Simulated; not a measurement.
# Optical response of AgI (Iodargyrite)

Aim: the dielectric function of AgI (Iodargyrite), and the optical constants that follow from it. The cell comes from an older database entry, whose edges can differ from later determinations, mostly by under a per cent.

Program: an electronic-structure code. Level of theory: DFT, PBE, plane-wave PAW, default files, scalar-relativistic, independent-particle optical response without local fields. Results are calculated unless marked as measured.

The database entry behind the starting cell is an old determination (1935), so it need not match the best structure at ambient conditions.

**1. Starting point**

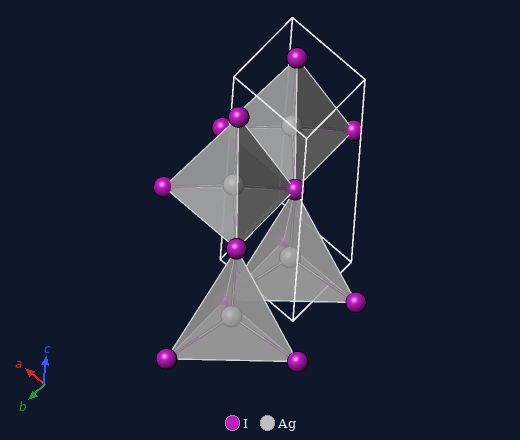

Start, viewed from a free direction; iodine pink, silver light grey. 1×2×1 cells are drawn. Some periodic images of atoms are drawn too.

**2. Ground state and bands**

The self-consistent density comes first; it also tells whether there is a gap, which decides the occupations and the need for a Drude term.

This step: DFT, PBE, plane-wave PAW, default files, scalar-relativistic, ground state.

File input.yaml:

```yaml
crystal:
  lattice:
    - [4.59, 0.0, 0.0]
    - [-2.295, 3.9750566034, 0.0]
    - [0.0, 0.0, 7.52]
  atoms:
    - { symbol: I, position: [0.3333333333, 0.6666666667, 0.5] }
    - { symbol: I, position: [0.6666666667, 0.3333333333, 0.0] }
    - { symbol: Ag, position: [0.3333333333, 0.6666666667, 0.13] }
    - { symbol: Ag, position: [0.6666666667, 0.3333333333, 0.63] }
kpoints:
  mp_grid: { grid: [6, 6, 3] }
  band_path:
    path:
      - [[0.0, 0.0, 0.0], [0.5, 0.0, 0.0], [0.33333333, 0.33333333, 0.0], [0.0, 0.0, 0.0], [0.0, 0.0, 0.5], [0.5, 0.0, 0.5], [0.33333333, 0.33333333, 0.5], [0.0, 0.0, 0.5]]
      - [[0.5, 0.0, 0.5], [0.5, 0.0, 0.0]]
      - [[0.33333333, 0.33333333, 0.0], [0.33333333, 0.33333333, 0.5]]
    npoints: 6
scf:
  occupations: { method: fermi_dirac, width: 0.05 }
  n_extra_bands: 8
hamiltonian:
  xc: pbe
  pseudopotentials: { kind: paw }
output:
  forces: true
  stress: true
  populations: true
  write_bands: true
  write_density: true
  write_potential: true
  elf: true
  volumetric_format: npy
```

Run with:

```console
> dft run input.yaml --threads 4 --pin off --max-ram 8192MiB --backend cpu --events-out ev --progress --plain --runs-dir out
```

Numbers of over 12 decimals in the logs are rounded to 6 here.

The program printed:

```text
scf.n_extra_bands = 8 over 36 filled bands (N_el = 72.0): the run solves 44 bands
Engine: dft, x86_64-unknown-linux-gnu
Pseudopotentials: kind: paw
Pseudopotential: I, paw, valence charge 17, recommended cutoff 420 eV (normal), I.paw
Pseudopotential: Ag, paw, valence charge 19, recommended cutoff 420 eV (normal), Ag.paw
Functional definition: PBE
  parameter kappa = 0.804
  parameter beta = 0.066725
  exchange = pbe_x(kappa = kappa, mu = beta*pi^2/3)
  correlation = pbe_c(beta = beta)
Crystal: 4 atoms, lattice volume = 137.206 Å³
Basis set: ecut = 420 eV, 2731 PW (Γ), exchange–correlation on 64×64×108 points (8 copies of the dense FFT grid, shifted against one another)
Bands: 44, of which v1, the nominal top of the filled ones, is band 36 counted from 1 (35 counted from 0)
Symmetry: 12 space group operations
Space group: P63mc (ITA 186), of the structure as read, at distance tolerance 5.2e-5 Å
k-points: 14 of 108 (time reversal used)
Non-local potential: I, projectors of the file, l = 0: 2, l = 1: 2, l = 2: 2, l = 3: 2
Non-local potential: Ag, projectors of the file, l = 0: 3, l = 1: 2, l = 2: 2, l = 3: 1
PAW form: soft (Blöchl's): semilocal exchange-correlation on the pseudo side does not see the compensation charge
PAW one-centre angular grid: I, 590 points (default); XC on 64 Gauss nodes
PAW one-centre angular grid: Ag, 590 points (default); XC on 64 Gauss nodes
Initial density: superposition of atomic densities (neutral atoms: chi_scale 0, normalization atom), corrected by the library's trained network
Initial wavefunctions: pseudopotential atomic-orbital guess
Functional: x = pbe(κ = 0.804, μ = 0.219515), c = pbe(β = 0.066725)
SCF iter   1: F=—  HF=-30207.961391 eV  |F-HF|=—  |Δ(HF+E_count)|=         —  Δρ=9.36e-4  dr2=2.04e-3  ethr=1.77e-3  ⟨swp⟩=8.3  Hψ=2738  notcnv=0  defer=10
preconditioner: auto → Resta (q_TF=auto, 2.450 Å⁻¹)  ε∞=4.9  [insulator: Δε(μ)=1.371 eV  Ē_g=9.638 eV  σ=0.050 eV  W_gap=1.00  n_scr=34 (ndim 8)  ℏωp=19.0 eV  f_vac=0.219  D(μ)=0.00/eV (n_scr^D=0)  ε∞_Penn≈4.9]
SCF iter   2: F=—  HF=-30207.962197 eV  |F-HF|=—  |Δ(HF+E_count)|=   8.06e-4  Δρ=6.24e-4  dr2=8.44e-4  ethr=2.84e-6  ⟨swp⟩=2.9  Hψ=1043  notcnv=0  defer=18
SCF iter   3: F=—  HF=-30207.962217 eV  |F-HF|=—  |Δ(HF+E_count)|=   2.04e-5  Δρ=2.91e-4  dr2=1.42e-4  ethr=1.17e-6  ⟨swp⟩=2.0  Hψ=820  notcnv=0  defer=18
SCF iter   4: F=—  HF=-30207.962261 eV  |F-HF|=—  |Δ(HF+E_count)|=   4.39e-5  Δρ=1.02e-4  dr2=1.48e-5  ethr=1.97e-7  ⟨swp⟩=2.0  Hψ=827  notcnv=0  defer=18
SCF iter   5: F=—  HF=-30207.962296 eV  |F-HF|=—  |Δ(HF+E_count)|=   3.47e-5  Δρ=3.93e-5  dr2=3.32e-6  ethr=2.05e-8  ⟨swp⟩=2.0  Hψ=794  notcnv=0  defer=18
SCF iter   6: F=—  HF=-30207.962302 eV  |F-HF|=—  |Δ(HF+E_count)|=   6.31e-6  Δρ=1.06e-5  dr2=2.03e-7  ethr=4.61e-9  ⟨swp⟩=2.0  Hψ=827  notcnv=0  defer=18
SCF iter   7: F=-30207.962303 eV  HF=-30207.962303 eV  |F-HF|=2.45e-8  |Δ(HF+E_count)|=   3.09e-7  Δρ=5.62e-6  dr2=5.12e-8  ethr=1.39e-10  ⟨swp⟩=15.6  Hψ=4521  notcnv=0
SCF 1 converged in 7 iterations: F = -30207.962303 eV  dr2 = 5.12e-8
  greatest PAW one-centre occupation: 1.000 electrons in one spin orbital (limit 2), on the Ag atom at site 2 (counted from 0), in its partial waves of l = 0
NSCF: frozen V_eff on 57 k-points
SCF converged after 7 iterations
Free energy (F): -30207.962303 eV
Harris-Foulkes:  -30207.962303 eV  (|F-HF|=2.45e-8)
Internal energy: -30207.962303 eV  (E = F + TS)
E sigma→0 (E₀):  -30207.962303 eV
Entropy (-TS):   -0.000000 eV (-0.000 meV/atom)
Fermi energy:    7.487984 eV
--- Per-component energies (eV) ---
  E_band       = -1560.779034
  E_kinetic    = 1434.192220
  E_local      = -11048.330300  (includes V_loc(G=0)·N_el)
  E_nonlocal   = -16.145650
  E_hartree    = 5228.862165
  E_xc         = -623.281691
  E_vxc        = -723.468056  (∫ρ·V_xc dr)
  E_paw        = -17442.121737  (= ΣΔE_a)
  E_vpaw       = -1664.773122  (= ΣTr[D̂ρ^β])
  E_aug_tail   = 0.000604  (compensation charges beyond the density's cutoff)
  E_ewald      = -7741.137914
  E_smearing   = -0.000000  (= −TS)
  E_closure    = 0.000000  (closes the sum)
  Σ components = -30207.962303   (vs F -30207.962303, Δ=0.00e0)
--- Forces (eV/Å), atoms counted from 1 ---
  atom   1  I      0.00000000    -0.00000000     0.08214747
  atom   2  I     -0.00000000     0.00000000     0.08214747
  atom   3  Ag     0.00000000    -0.00000000    -0.08210598
  atom   4  Ag     0.00000000     0.00000000    -0.08210598
  max |Σ_I F_I| component: 8.30e-5 eV/Å
--- Stress (GPa, compression-positive) ---
        1.623767      -0.000000      -0.000000
       -0.000000       1.623767       0.000000
       -0.000000       0.000000       2.241757
  P = ⅓ Tr σ = 1.8298 GPa (18.298 kbar)
--- Band table (eV; the first three rows and the last of 14) ---
  k-point 0: bands = [... 32 lower, 6.0272, 6.7390, 6.7735, 6.7735, 8.1490, 9.4685, 12.5603, 12.5603, ... 4 higher]
  k-point 1: bands = [... 32 lower, 6.2052, 6.2052, 6.5774, 6.5774, 9.1033, 9.5292, 12.2682, 12.6924, ... 4 higher]
  k-point 2: bands = [... 32 lower, 5.7577, 5.9752, 6.5605, 6.6128, 9.0177, 10.1479, 11.9581, 12.8308, ... 4 higher]
  k-point 13: bands = [... 32 lower, 4.5646, 5.1884, 5.5467, 5.5467, 10.8651, 10.8651, 11.7754, 12.8281, ... 4 higher]
--- Löwdin populations: 4 sites ---
  site symbol       q [e]
     0      I     17.3348
     1      I     17.3348
     2     Ag     18.5307
     3     Ag     18.5307
  spilling = 0.003735 (of n_electrons = 72.000000)
```

Wall time 4.8 s (4 threads of Intel Xeon Platinum 8488C (Sapphire Rapids), shared host); peak memory 0.63 GiB.

In the SCF lines HF is the Harris–Foulkes energy and dr2 the Hartree energy of the density residual, in eV; the loop may stop once dr2 is under the threshold and the program's other checks hold. Hψ counts applications of the Hamiltonian.

Numbers from this step:

```
free energy                  : -30207.9623 eV
Fermi energy                 : 7.488 eV
gap by band count            : 1.376 eV
electrons                    : 72
symmetry operations          : 12
pressure                     : 1.830 GPa
volume                       : 137.2 Å³
gap on the path              : 1.376 eV
least direct gap on the path : 1.376 eV
```

There is a gap, 1.38 eV on the path, so no carriers' term is needed. The cell is left with a pressure of 1.8 GPa and forces up to 0.08 eV/Å, as it stands unrelaxed at this level.

Electronic bands along the path, in eV, zero at the Fermi level; v1 is the highest filled band, c1 the lowest empty one:

```
    point     v4     v3     v2     v1    c1    c2    c3    c4
        Γ  -1.46  -0.75  -0.71  -0.71  0.66  1.98  5.07  5.07
        M  -2.90  -2.50  -1.75  -1.38  2.63  2.90  4.10  5.18
        K  -3.27  -2.23  -2.23  -1.97  3.63  3.80  3.80  6.09
        Γ  -1.46  -0.75  -0.71  -0.71  0.66  1.98  5.07  5.07
        A  -1.10  -1.10  -1.10  -1.10  1.98  1.98  4.96  4.96
        L  -1.95  -1.95  -1.94  -1.94  2.54  2.54  4.20  4.20
        H  -2.61  -2.61  -1.84  -1.84  3.22  3.22  4.95  4.95
        A  -1.10  -1.10  -1.10  -1.10  1.98  1.98  4.96  4.96
jump to L  -1.95  -1.95  -1.94  -1.94  2.54  2.54  4.20  4.20
        M  -2.90  -2.50  -1.75  -1.38  2.63  2.90  4.10  5.18
jump to K  -3.27  -2.23  -2.23  -1.97  3.63  3.80  3.80  6.09
        H  -2.61  -2.61  -1.84  -1.84  3.22  3.22  4.95  4.95
```

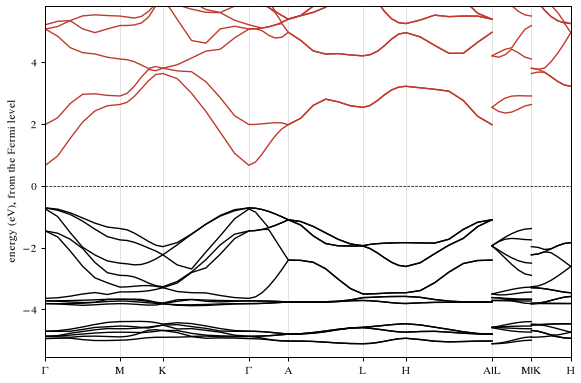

Electronic bands along the path; lines of filled and empty bands in two colours.

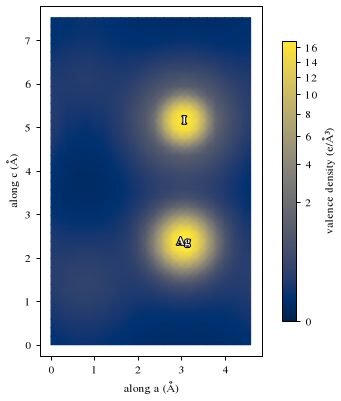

Valence density in the ac plane at fractional y = 0.333, with atoms of I and Ag within 0.2 Å of it. It is the smooth field of the valence electrons, not physical close to the nuclei. The map starts off the cell's origin, so that atoms lie inside it. The colour scale is stretched toward low values.

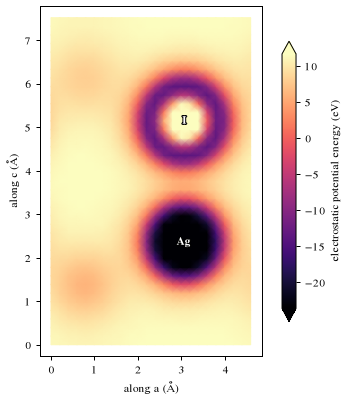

Electrostatic potential energy in the ac plane at fractional y = 0.333, with atoms of I and Ag within 0.2 Å of it. With pseudopotentials it is smooth inside the atoms' cores, unlike the true potential. The map starts off the cell's origin, so that atoms lie inside it.

**3. Spectrum**

The spectrum is a sum over vertical transitions between filled and empty bands at the fixed density, so many empty bands are needed.

This step: DFT, PBE, plane-wave PAW, default files, scalar-relativistic, independent-particle optical response without local fields.

input.yaml, the sections that differ from step 2:

```yaml
kpoints:
  mp_grid: { grid: [6, 6, 3] }
scf:
  occupations: { method: fixed }
output:
  optics:
    e_range: [0, 22]
    de: 0.05
    sigma: 0.15
    nscf_kmesh: { grid: [9, 9, 4] }
    bands: { spectra_wanted_up_to: 22 }
# crystal, hamiltonian: as in step 2
```

The program printed:

```text
[...]
Crystal: 4 atoms, lattice volume = 137.206 Å³
Basis set: ecut = 420 eV, 2731 PW (Γ)
Bands: 44, of which v1, the nominal top of the filled ones, is band 36 counted from 1 (35 counted from 0)
Symmetry: 12 space group operations
[...]
k-points: 14 of 108 (time reversal used)
[...]
SCF iter   1: F=—  HF=-30207.961436 eV  |F-HF|=—  |Δ(HF+E_count)|=         —  Δρ=9.40e-4  dr2=2.10e-3  ethr=1.77e-3  ⟨swp⟩=5.1  Hψ=2070  notcnv=0  defer=80
[...]
SCF iter  11: F=-30207.962313 eV  HF=-30207.962313 eV  |F-HF|=1.46e-11  |Δ(HF+E_count)|=  4.73e-11  Δρ=5.88e-8  dr2=4.92e-12  ethr=1.00e-12  ⟨swp⟩=12.6  Hψ=2895  notcnv=0
SCF 1 converged in 11 iterations: F = -30207.962313 eV  dr2 = 4.92e-12
[...]
NSCF: frozen V_eff on 36 k-points
[...]
output.optics: what the bands over the 107 summed would add to eps1, eps2 and the energy-loss function is held between a lower and an upper bound (7 Lanczos steps). eps1, eps2 and their loss function (loss_summed_bands) are given on every row as the summed bands alone make them. Along an axis, on a row where the two bounds hold the loss function to about 1 % of the greater of itself and 0.5 % of |1/eps|, its cell (loss_completed) is given, with the completed eps1 and eps2 that it is formed of (a cell that is left empty reads nan in the table and null in the record). The two bounds hold it so along every axis on all 441 rows up to 22.000 eV. [rest of the remark cut]
SCF converged after 11 iterations
Free energy (F): -30207.962313 eV
[...]
Internal energy: -30207.962313 eV  (E = F + TS)
E sigma→0 (E₀):  -30207.962313 eV
Fermi energy:    6.773353 eV
[...]
--- Band table (eV; the first three rows and the last of 14) ---
  k-point 0: bands = [... 32 lower, 6.0271, 6.7389, 6.7734, 6.7734, 8.1490, 9.4685, 12.5603, 12.5603, ... 4 higher]
  k-point 1: bands = [... 32 lower, 6.2051, 6.2051, 6.5773, 6.5773, 9.1032, 9.5292, 12.2681, 12.6924, ... 4 higher]
  k-point 2: bands = [... 32 lower, 5.7576, 5.9751, 6.5604, 6.6127, 9.0176, 10.1479, 11.9580, 12.8308, ... 4 higher]
  k-point 13: bands = [... 32 lower, 4.5645, 5.1883, 5.5466, 5.5466, 10.8651, 10.8651, 11.7752, 12.8281, ... 4 higher]
```

Wall time 86 s (4 threads); peak memory 1.9 GiB; 5.7 min of CPU time.

This step gave:

* electronic dielectric constant ε∞, mean over x, y and z (by symmetry where fewer were run): 5.654
* absorption onset, first axis (α over 10⁴ cm⁻¹, or the direct gap if that lies higher): 1.418 eV
* main peak of Im epsilon, first axis: 6.071 eV
* photocurrent from vertical transitions in a film 500 nm thick on a perfect mirror (two passes), AM1.5G, no front reflection, all carriers collected: 31.26 mA/cm²
* least direct gap on the mesh: 1.376 eV
* bands summed: 107
* spectra valid up to: 31.96 eV
* program's estimate of the k-sum error in Im epsilon: 0.03 %
* electrons in the f-sum: 45.80

The Im ε has structure finer than the step of the table below, so its rows give means over 1 eV, whole bins alone (the curve runs from 0 to 22 eV). Peaks (eV: height): E ∥ x or y 6.0: 9.19; E ∥ z 4.2: 6.40, 6.1: 9.40, 7.1: 8.21.

Table of Im ε by photon energy; means over each step:

```
photon energy (eV)  E ∥ x or y   E ∥ z
                 1      0.0694  0.0566
                 2       0.998    1.11
                 3        1.67    1.69
                 4        3.97    4.64
                 5        4.39    4.38
                 6        7.22    7.46
                 7        7.51    7.23
                 8        4.41    4.41
                 9        2.64    2.95
                10        1.86    1.81
                11        1.41    1.23
                12        1.03    1.01
                13       0.936   0.902
                14       0.894   0.958
                15        1.01    1.05
                16       0.899   0.847
                17       0.708   0.664
                18       0.554   0.566
                19       0.575   0.568
                20       0.529   0.478
                21       0.404   0.396
```

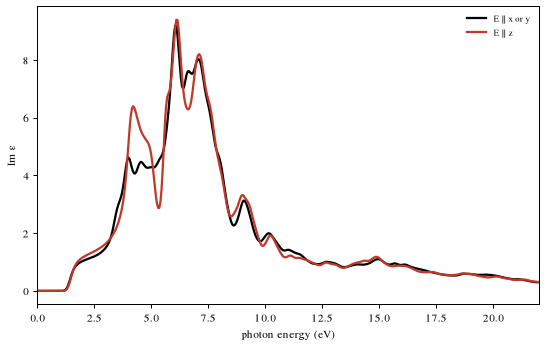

Im ε against photon energy.

Re ε against photon energy:

```
photon energy (eV)  E ∥ x or y    E ∥ z
                 0        5.61     5.75
                 2        6.27     6.50
                 4        6.37     8.46
                 6        5.35     5.39
                 8       -2.04    -2.15
                10      -0.375   -0.581
                12     -0.0981  -0.0567
                14       0.465    0.529
                16       0.379    0.336
                18       0.458    0.460
                20       0.505    0.557
                22       0.636    0.655
```

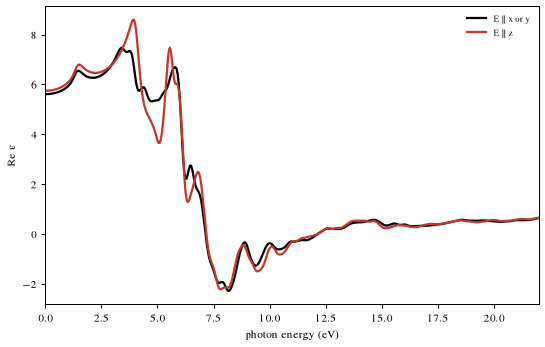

Re ε, plotted against photon energy.

The loss function −Im 1/ε at q → 0 has structure finer than the step of the table below, so its rows give means over 2 eV, whole bins alone (the curve runs from 0 to 22 eV). Peaks (eV: height): E ∥ x or y 13.3: 1.08, 17.5: 1.19, 20.3: 1.03; E ∥ z 12.3: 1.11, 16.7: 1.23.

Loss function −Im 1/ε at q → 0 against energy loss; means over each step:

```
energy loss (eV)  E ∥ x or y   E ∥ z
               2      0.0203  0.0212
               4      0.0658  0.0669
               6      0.0993   0.106
               8       0.220   0.213
              10       0.474   0.458
              12       0.900   0.948
              14       0.895   0.859
              16       0.985    1.06
              18        1.06    1.05
              20       0.962   0.954
```

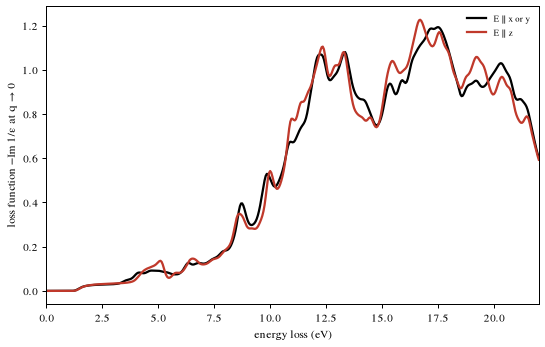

Loss function −Im 1/ε at q → 0, plotted against energy loss.

Table of refractive index n and extinction k by photon energy:

```
photon energy (eV)  n, E ∥ x or y  k, E ∥ x or y  n, E ∥ z  k, E ∥ z
               0.0           2.37              0      2.40         0
               2.5           2.53          0.236      2.56     0.267
               5.0           2.47          0.867      2.21      1.07
               7.5           1.60           2.01      1.64      2.02
              10.0          0.883           1.07     0.761      1.08
              12.5          0.767          0.624     0.760     0.605
              15.0          0.890          0.614     0.853     0.667
              17.5          0.738          0.416     0.747     0.417
              20.0          0.789          0.343     0.806     0.303
```

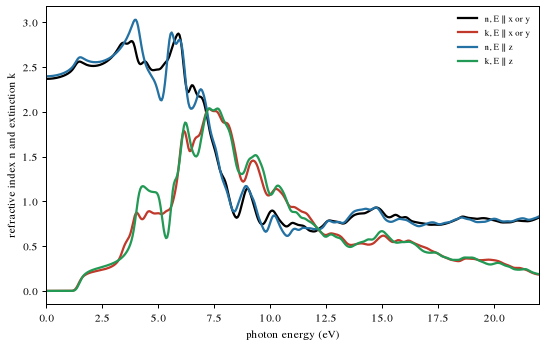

Refractive index n and extinction k against photon energy.

Values under 1 per cm are given as 1. Absorption coefficient against photon energy:

```
photon energy (eV)  E ∥ x or y (1/cm)  E ∥ z (1/cm)
              0.00                  1             1
              1.00               1.16             1
              2.00              41920         46139
              3.00              86406         94617
              4.00              3.5e5         3.4e5
              5.00              4.4e5         5.4e5
              6.00              9.7e5         9.4e5
              7.00              1.3e6         1.3e6
              8.00              1.5e6         1.5e6
              9.00              1.2e6         1.3e6
             10.00              1.1e6         1.1e6
             11.00              1.0e6         9.8e5
             12.00              8.9e5         8.9e5
             13.00              8.3e5         7.9e5
             14.00              7.5e5         7.6e5
             15.00              9.3e5         1.0e6
             16.00              8.9e5         8.8e5
             17.00              8.2e5         7.4e5
             18.00              6.5e5         6.5e5
             19.00              6.9e5         7.2e5
             20.00              6.9e5         6.1e5
             21.00              5.5e5         5.1e5
             22.00              4.1e5         4.2e5
```

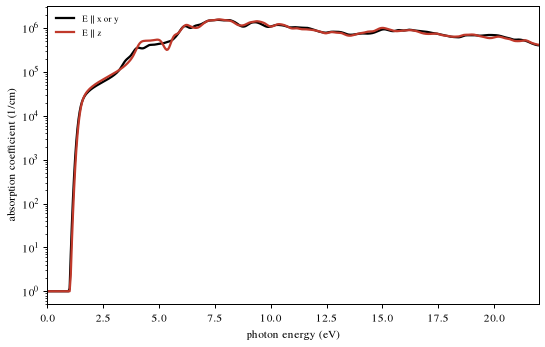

Absorption coefficient, plotted against photon energy.

From ε follow the optical constants at some laser and lamp lines:

```
wavelength (nm)  n xy   k xy  R (%) xy  1/α xy   n z    k z  R (%) z   1/α z
           1064  2.47  0.002      18.0   45 µm  2.50  0.001     18.4   93 µm
            800  2.56  0.131      19.3  485 nm  2.61  0.127     20.0  503 nm
            633  2.51  0.204      18.8  247 nm  2.56  0.223     19.5  226 nm
            450  2.57  0.254      19.8  141 nm  2.59  0.287     20.1  125 nm
            405  2.65  0.295      21.0  109 nm  2.64  0.319     21.0  101 nm
            248  2.47  0.867      22.8   23 nm  2.21  1.066     22.7   19 nm
            193  2.26  1.562      30.8  9.8 nm  2.05  1.671     32.2  9.2 nm
```

Rows near the edge hang on the gap, which this functional as a rule makes too small, and phonon-assisted absorption is left out.

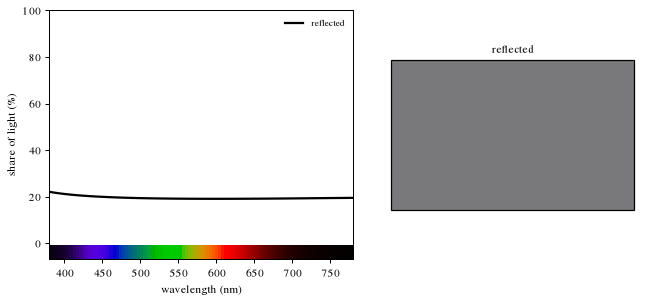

Light reflected across the visible range, with the colour that it makes of daylight (sRGB).

A polished face would reflect 19 % of daylight and look grey (CIE x = 0.310, y = 0.324 under D65).

At 1064 nm the birefringence n(z) − n(x) is +0.029: the crystal is uniaxial positive at this level.

The f-sum over the summed bands holds 45.8 of the cell's 72 electrons outside the frozen cores, 40 of which lie in bands more than 12 eV below the Fermi level, whose transitions come at higher energies. Up to 22 eV the strength has a mean oscillator energy of 7.2 eV, close to the main peak.

(Continued in part 2 of 2.)

[Logs are printed without paths, hosts, clocks, repeated set-up lines and the standing remarks that a program may print on its own settings, such as how far it seeks lower states.]

[Hosts, paths, dates, database ids (printed as entryN), source tags and the programs' standing remarks are cut or masked in the printed files.]
